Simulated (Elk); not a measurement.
# Cost against accuracy in the optics of AgCl (Chlorargyrite), part 2 of 2

How far do the settings move the optical read-outs of AgCl (Chlorargyrite)? The cell comes from an older database entry, whose edges can differ from later determinations, mostly by under a per cent.

Elk 11.2.3 (patched build); DFT, LDA, all-electron APW+lo, Dirac cores, scalar-relativistic bands, independent-particle optical response without local fields.

So far. Step 8 (Ground state with TB-mBJ): With TB-mBJ the gap on the mesh is 3.07 eV, against 0.60 eV in the first ground state. Step 9 (Functional TB-mBJ): ε∞ goes from 5.68 to 3.38 and the main peak, at 4.63 eV before, now lies at 10.2 eV, at 5.4 times the base run's time with the bands' step included (this step alone took 1.6 s, against 1.4 s).

The database entry behind the starting cell differs from later determinations by our own check (an axis about 1.4 % short against later determinations), so it need not match the best structure at ambient conditions.

## 10. RPA with local fields, TB-mBJ

This step: DFT, mBJ, all-electron APW+lo, Dirac cores, scalar-relativistic bands, RPA, optical limit (Elk 11.2.3 (patched build)).

Contents of elk.in:

```
tasks
  320

fxctype
  1

gmaxrf
  2.0

optcomp
  1 1

xctype
  100 208 12

metagga
  .true.

nempty
  12

lorbcnd
  .true.

rgkmax
  7.0

swidth
  0.0055124

wplot
  400 100 0
  0.0 0.58799

sppath
  './'

avec
  0.000000000000 5.168400950851 5.168400950851
  5.168400950851 0.000000000000 5.168400950851
  5.168400950851 5.168400950851 0.000000000000

atoms
  2
  'Ag.in'
  1
  0.000000000000 0.000000000000 0.000000000000   0.000 0.000 0.000
  'Cl.in'
  1
  0.500000000000 0.500000000000 0.500000000000   0.000 0.000 0.000

ngridk
  10 10 10
```

Run with:

```sh
OMP_NUM_THREADS=4 elk
```

Numbers of over 12 decimals in the logs are rounded to 6 here.

Output:

```text
┌─────────────────────────────────┐
│ Elk code version 11.2.3 started │
└─────────────────────────────────┘

Info(readinput): parameters set by metagga option
 lmaxi : 2
 gmaxvr :    16.00000000
 nrmtscf :    3.000000000
 msmgmt : 4
 epspot :    1000000.000
 epsengy :   0.1000000000E-05
 rminall :   0.1000000000E-04

┌────────────────────┐
│ Current task : 320 │
└────────────────────┘

Info(tddftlr):
 Dielectric tensor written to EPSILON_TDDFT_ij.OUT
 Inverse written to EPSINV_TDDFT_ij.OUT
 Macroscopic part written to EPSM_TDDFT_ij.OUT
 for components
  i = 1, j = 1

 Faraday angle parameters Δδ and Δβ written to FARADAY.OUT
 MOKE Kerr angle written to KERR_TDDFT.OUT
 Magnetic linear dichroism (MLD) spectrum written to MLD.OUT

 Note that the q-vector is zero and therefore the head of the
 tensor is a 3 × 3 matrix and the wings are 3 × ngrf matrices

┌──────────────────┐
│ Elk code stopped │
└──────────────────┘
```

Run time: 3.1 min. Hardware: 4 threads of Arm Neoverse V1, shared host; peak memory 0.1 GiB; 12 min of CPU time.

This step gave:

* electronic dielectric constant ε∞, mean over x, y and z (by symmetry where fewer were run): 3.103
* main peak of Im epsilon, first axis: 6.480 eV

TB-mBJ gaps from this build of Elk lie 0.1 to 0.25 eV off published all-electron values in test cases.

The runs together. The Im ε by photon energy; read off at these points:

```
photon energy (eV)  functional TB-mBJ  RPA with local fields, TB-mBJ
               0.0                  0                              -
               1.0            0.00935                        0.00848
               2.0             0.0211                         0.0193
               3.0             0.0402                         0.0372
               4.0             0.0859                         0.0817
               5.0              0.680                          0.703
               6.0               2.25                           2.23
               6.5               3.87                           3.74
               7.0               2.99                           2.80
               8.0               2.93                           2.53
               9.0               2.77                           2.26
              10.0               4.62                           3.49
              10.2               4.66                           3.56
              10.4               4.53                           3.55
              11.0               4.05                           3.16
              12.0               2.56                           1.79
              12.4               3.05                           1.81
              13.0               2.86                           1.86
              14.0               2.34                           2.15
              15.0               1.58                           1.56
```

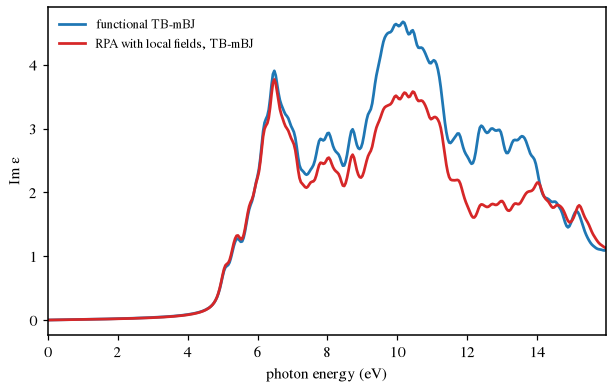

Im ε against photon energy.

Against “functional TB-mBJ”: ε∞ goes from 3.38 to 3.10 and the main peak, at 10.2 eV before, now lies at 6.48 eV (another peak of like height takes the lead), at 5.3 times that run's time with the bands' step included (this step alone took 3.1 min, against 1.6 s).

## 11. Bootstrap kernel, TB-mBJ

The bootstrap kernel takes its long-range strength from the dielectric function itself, with no typed parameter.

This step: DFT, mBJ, all-electron APW+lo, Dirac cores, scalar-relativistic bands, linear-response TDDFT with the bootstrap kernel, optical limit (Elk 11.2.3 (patched build)).

elk.in: that of step 10 with these lines changed.

```diff
@@ -4,3 +4,3 @@
 fxctype
-  1
+  210
```

Run with:

```sh
OMP_NUM_THREADS=4 elk
```

Output:

```text
┌─────────────────────────────────┐
│ Elk code version 11.2.3 started │
└─────────────────────────────────┘

Info(readinput): parameters set by metagga option
 lmaxi : 2
 gmaxvr :    16.00000000
 nrmtscf :    3.000000000
 msmgmt : 4
 epspot :    1000000.000
 epsengy :   0.1000000000E-05
 rminall :   0.1000000000E-04

┌────────────────────┐
│ Current task : 320 │
└────────────────────┘
Info(tddftlr): done 10 bootstrap iterations
 head of matrix v⁻¹⸍² f_xc v⁻¹⸍² :   0.2326027298
  multiplied by -4π gives α :   -2.922972108

Info(tddftlr):
 Dielectric tensor written to EPSILON_TDDFT_ij.OUT
 Inverse written to EPSINV_TDDFT_ij.OUT
 Macroscopic part written to EPSM_TDDFT_ij.OUT
 for components
  i = 1, j = 1

 Faraday angle parameters Δδ and Δβ written to FARADAY.OUT
 MOKE Kerr angle written to KERR_TDDFT.OUT
 Magnetic linear dichroism (MLD) spectrum written to MLD.OUT

 Note that the q-vector is zero and therefore the head of the
 tensor is a 3 × 3 matrix and the wings are 3 × ngrf matrices

┌──────────────────┐
│ Elk code stopped │
└──────────────────┘
```

Run time: 3.1 min. Hardware: 4 threads; peak memory 0.1 GiB.

This step gave:

| Property | Result |
| --- | --- |
| electronic dielectric constant ε∞, mean over x, y and z (by symmetry where fewer were run) | 3.678 |
| main peak of Im epsilon, first axis | 6.148 eV |

TB-mBJ gaps from this build of Elk lie 0.1 to 0.25 eV off published all-electron values in test cases.

The Im ε has structure finer than the step of the table below, so its rows give means over 1 eV, whole bins alone (the curve runs from 0.0400 to 16.0 eV). Peaks (eV: height): RPA with local fields, TB-mBJ 6.5: 3.77, 10.4: 3.58, 14.0: 2.15; bootstrap kernel, TB-mBJ 6.2: 6.25, 9.6: 3.99.

The runs together. Im ε against photon energy; means over each step:

```
photon energy (eV)  RPA with local fields, TB-mBJ  bootstrap kernel, TB-mBJ
                 1                        0.00857                    0.0141
                 2                         0.0195                    0.0330
                 3                         0.0381                    0.0681
                 4                         0.0883                     0.180
                 5                          0.690                      1.82
                 6                           2.38                      5.15
                 7                           2.73                      3.45
                 8                           2.34                      3.08
                 9                           2.54                      3.36
                10                           3.45                      3.67
                11                           3.10                      2.64
                12                           1.90                      1.67
                13                           1.80                      1.72
                14                           1.96                      1.78
                15                           1.67                      1.43
```

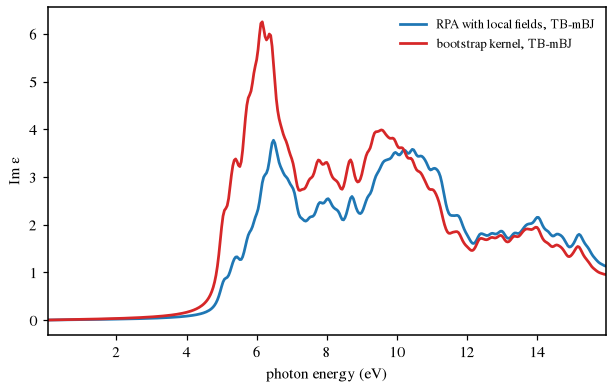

Im ε against photon energy.

Against “RPA with local fields, TB-mBJ”: ε∞ goes from 3.10 to 3.68 and the main peak goes from 6.48 to 6.15 eV, at about the same cost with the bands' step included (this step alone took 3.1 min, against 3.1 min).

## 12. Ground state with TB-mBJ and spin-orbit coupling

This step: DFT, mBJ, all-electron APW+lo, Dirac cores, scalar-relativistic bands with second-variational spin-orbit coupling, ground state (Elk 11.2.3 (patched build)).

elk.in: that of step 11 with these lines changed.

```diff
@@ -1,12 +1,4 @@
 tasks
-  320
-
-fxctype
-  210
-
-gmaxrf
-  2.0
-
-optcomp
-  1 1
+  1
+  120
 
@@ -27,8 +19,16 @@
 
+spinorb
+  .true.
+
+cmagz
+  .true.
+
 swidth
-  0.0055124
+  0.0018375
 
-wplot
-  400 100 0
-  0.0 0.58799
+maxscl
+  100
+
+epsengy
+  1e-05
```

Run with:

```sh
OMP_NUM_THREADS=4 elk
```

Output:

```text

  species : 2 (Cl)
   atom 1                    :   0.1268892600E-24
 total in muffin-tins        :  -0.6625949508E-24
 total moment                :  -0.8641607289E-24

Tran-Blaha '09 constant c :    1.352741142

RMS change in Kohn-Sham potential (target) :   0.1288101639     (   1000000.000    )
Absolute change in total energy (target)   :   0.5033933630E-03 (  0.1000000000E-04)

[... 10 loops left out ...]

┌──────────────────┐
│ Loop number : 13 │
└──────────────────┘

Energies :
 Fermi                       :     0.191207
[...]
total in muffin-tins        :    61.70948461
 total calculated charge     :    63.99969848
 total charge                :    64.00000000
 error                       :   0.3015170229E-03

Moments :
 interstitial                :  -0.2844365231E-22
 muffin-tins
  species : 1 (Ag)
   atom 1                    :   0.3360768695E-24
  species : 2 (Cl)
   atom 1                    :  -0.7140036856E-25
 total in muffin-tins        :   0.2646765010E-24
 total moment                :  -0.2817897581E-22

Tran-Blaha '09 constant c :    1.352820544

┌──────────────────────────────┐
│ Self-consistent loop stopped │
└──────────────────────────────┘

Wrote STATE.OUT
[key lines of the parts left out:]
total energy                :     -5600.5610731652
```

Elapsed: 2.3 min, on 4 threads; peak memory 0.47 GiB; 8.5 min of CPU time.

Read-outs, printed or worked out from the files:

| Quantity | Value |
| --- | --- |
| Fermi energy | 5.203 eV |
| gap on the k-mesh | 3.017 eV |
| direct gap on the mesh | 4.836 eV |
| total moment | -2.82e-23 μB |

With TB-mBJ and spin-orbit coupling the gap on the mesh is 3.02 eV, against 0.60 eV in the first ground state.

## 13. Spin-orbit coupling, TB-mBJ

Spin-orbit coupling splits p, d and f bands, most on heavy atoms, and doubles the states to solve for.

This step: DFT, mBJ, all-electron APW+lo, Dirac cores, scalar-relativistic bands with second-variational spin-orbit coupling, independent-particle optical response without local fields (Elk 11.2.3 (patched build)).

elk.in: that of step 12 with these lines changed.

```diff
@@ -1,4 +1,6 @@
 tasks
-  1
-  120
+  121
+
+optcomp
+  1 1
 
@@ -26,9 +28,7 @@
 swidth
-  0.0018375
+  0.0055124
 
-maxscl
-  100
-
-epsengy
-  1e-05
+wplot
+  400 100 0
+  0.0 0.58799
```

Run with:

```sh
OMP_NUM_THREADS=4 elk
```

Output:

```text
┌─────────────────────────────────┐
│ Elk code version 11.2.3 started │
└─────────────────────────────────┘

Info(readinput): parameters set by metagga option
 lmaxi : 2
 gmaxvr :    16.00000000
 nrmtscf :    3.000000000
 msmgmt : 4
 epspot :    1000000.000
 epsengy :   0.1000000000E-05
 rminall :   0.1000000000E-04

┌────────────────────┐
│ Current task : 121 │
└────────────────────┘

Warning(chksvso): spin-orbit splittings by the second variation are low [figures from our tests cut]: local-orbitals by j (lorbdm 7 and 8, zora) mend levels alone

Info(dielectric):
 dielectric tensor written to EPSILON_ij.OUT
 optical conductivity written to SIGMA_ij.OUT
 for components
  i = 1, j = 1

┌──────────────────┐
│ Elk code stopped │
└──────────────────┘
```

Elapsed: 5.1 s, on 4 threads; peak memory 0.05 GiB; 20 s of CPU time.

Read-outs, printed or worked out from the files:

- electronic dielectric constant ε∞, mean over x, y and z (by symmetry where fewer were run): 3.385
- main peak of Im epsilon, first axis: 10.42 eV

TB-mBJ gaps from this build of Elk lie 0.1 to 0.25 eV off published all-electron values in test cases.

The Im ε has structure finer than the step of the table below, so its rows give means over 1 eV, whole bins alone (the curve runs from 0 to 16.0 eV). Peaks (eV: height): functional TB-mBJ 6.5: 3.90, 10.2: 4.67, 12.4: 3.05; spin-orbit coupling, TB-mBJ 6.4: 3.70, 8.0: 3.07, 10.4: 4.68.

The runs together. The Im ε by photon energy; means over each step:

```
photon energy (eV)  functional TB-mBJ  spin-orbit coupling, TB-mBJ
                 1            0.00944                      0.00949
                 2             0.0214                       0.0215
                 3             0.0411                       0.0415
                 4             0.0924                       0.0948
                 5              0.669                        0.678
                 6               2.41                         2.45
                 7               2.92                         2.84
                 8               2.66                         2.71
                 9               3.09                         3.09
                10               4.52                         4.54
                11               3.86                         3.83
                12               2.76                         2.77
                13               2.86                         2.84
                14               2.32                         2.32
                15               1.58                         1.58
```

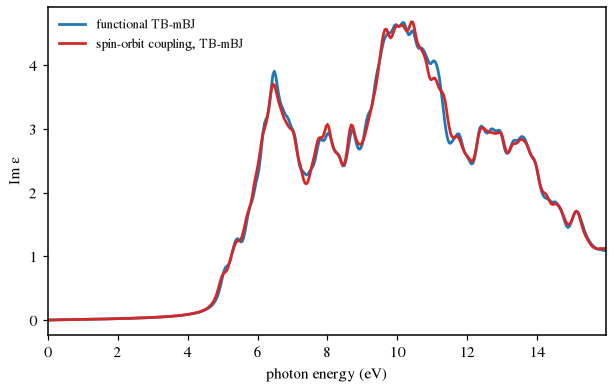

Im ε against photon energy.

Against “functional TB-mBJ”: ε∞ stays at 3.38 and the main peak goes from 10.2 to 10.4 eV, at 3.3 times that run's time with the bands' step included (this step alone took 5.1 s, against 1.6 s).

## 14. Cost and result

Times include the step that made the bands; memory is that of the last step alone.

Times are for 4 threads of Arm Neoverse V1, shared host. The runs compared:

```
no.                            run  electronic dielectric constant ε∞, mean over x, y and z (by symmetry where fewer were run)  main peak of Im epsilon, first axis (eV)     time  memory (GiB)
  1          independent particles                                                                                       5.683                                     4.625      8 s          0.03
  2          RPA with local fields                                                                                       5.379                                     4.627  1.9 min          0.05
  3               bootstrap kernel                                                                                       6.117                                     4.344  1.9 min          0.05
  4                 functional PBE                                                                                       5.243                                     4.809     11 s          0.03
  5              functional TB-mBJ                                                                                       3.382                                     10.16     43 s          0.05
  6  RPA with local fields, TB-mBJ                                                                                       3.103                                     6.480  3.8 min           0.1
  7       bootstrap kernel, TB-mBJ                                                                                       3.678                                     6.148  3.8 min           0.1
  8    spin-orbit coupling, TB-mBJ                                                                                       3.385                                     10.42  2.4 min          0.05
```

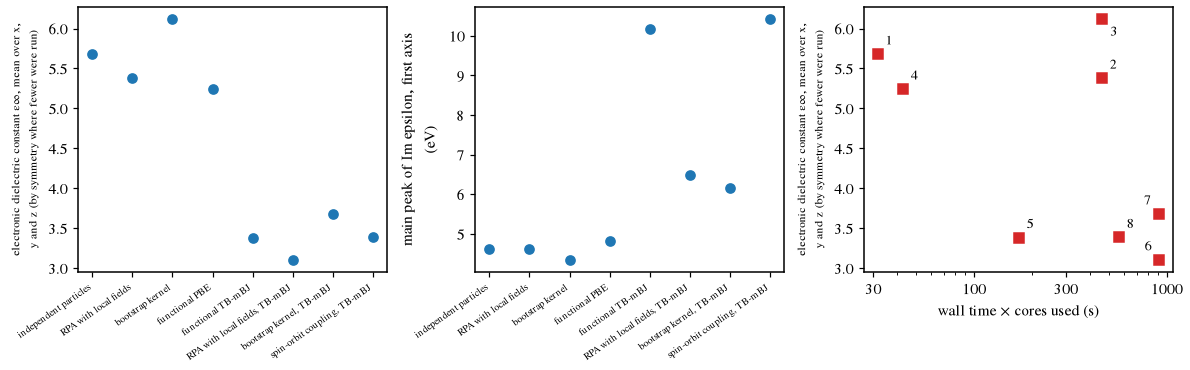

The series as plots; the last panel sets the first result against cost, with the runs numbered as in the table.

## 15. Outcome

| Item | Value |
| --- | --- |
| electronic dielectric constant ε∞, mean over x, y and z (by symmetry where fewer were run) (independent particles) | 5.68 |
| main peak of Im epsilon, first axis | 4.63 eV |

ε∞ moves most in “RPA with local fields, TB-mBJ” (-45 %), “functional TB-mBJ” (-40 %) and “bootstrap kernel, TB-mBJ, local fields included” (-35 %). It changes by under 1 % in “spin-orbit coupling, TB-mBJ, against functional TB-mBJ”. On the mesh the gap is 0.60 eV and the least direct gap 3.01 eV, so on this mesh the band edges lie at different points. With PBE the gap on the mesh is 0.88 eV, against 0.60 eV in the first ground state. With TB-mBJ the gap on the mesh is 3.07 eV, against 0.60 eV in the first ground state. With TB-mBJ and spin-orbit coupling the gap on the mesh is 3.02 eV, against 0.60 eV in the first ground state. Across the runs of step 14 the electronic dielectric constant ε∞, mean over x, y and z (by symmetry where fewer were run) runs from 3.10 (RPA with local fields, TB-mBJ) to 6.12 (bootstrap kernel), while the wall time spans a factor of 29. In the base spectrum excitons and phonon-assisted transitions are missing, and so are local fields; LDA gaps are as a rule too small, which pulls the onset down and ε∞ up. Long-range and bootstrap kernels model the attraction of electron and hole only roughly. The sum runs over mesh points, so small or evenly spaced maxima can still be ripples of the mesh.

[Machine, clock and banner lines and Python warnings are left out of the logs.]

[Logs are printed without paths, hosts, clocks, repeated set-up lines and the standing remarks that a program may print on its own settings, such as how far it seeks lower states.]

[Hosts, paths, dates, database ids (printed as entryN), source tags and the programs' standing remarks are cut or masked in the printed files.]
